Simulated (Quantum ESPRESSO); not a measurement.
# Which axis? Three views of ZrPt₃

ZrPt₃, hexagonal, space group P6₃/mmc (No. 194), with a = 5.614 Å and c = 9.171 Å. The picture shows the structure after relaxing cell and atoms with LDA in Quantum ESPRESSO.

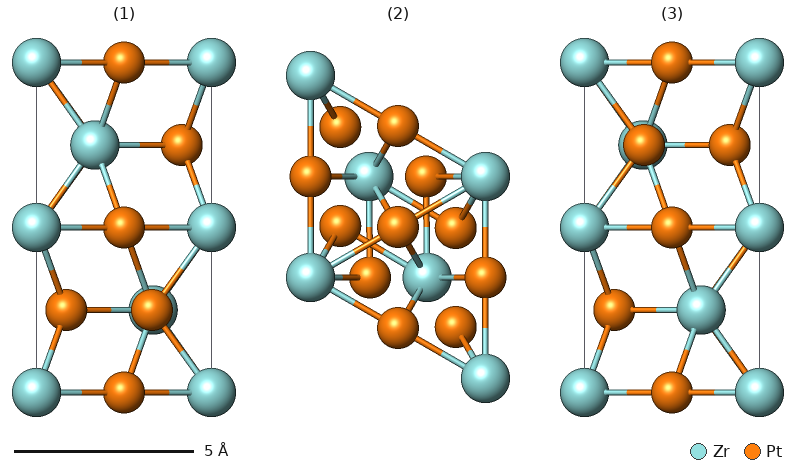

## Read from the plot

1. Which panel looks down c?

## Answers

1. Panel (2). Down c the outline of a hexagonal cell is a rhombus with angles of 60° and 120°, 5.61 Å on a side. The other two show rectangles of 4.86 by 9.17 Å, since a and b make an angle of 120° and so one of them is seen foreshortened.

Atoms that lie behind one another merge in such a view: the 35 balls drawn show at 13 places down a, 13 places down b and 17 places down c.

The run (Quantum ESPRESSO's pw.x, cell relaxation, LDA, ZrPt3, 16 atoms, k-mesh 6×6×2, cutoff 612.3 eV) took 23 min on 4 MPI ranks of Arm Neoverse V1, shared host.

[This study's Quantum ESPRESSO runs used version 7.5.]
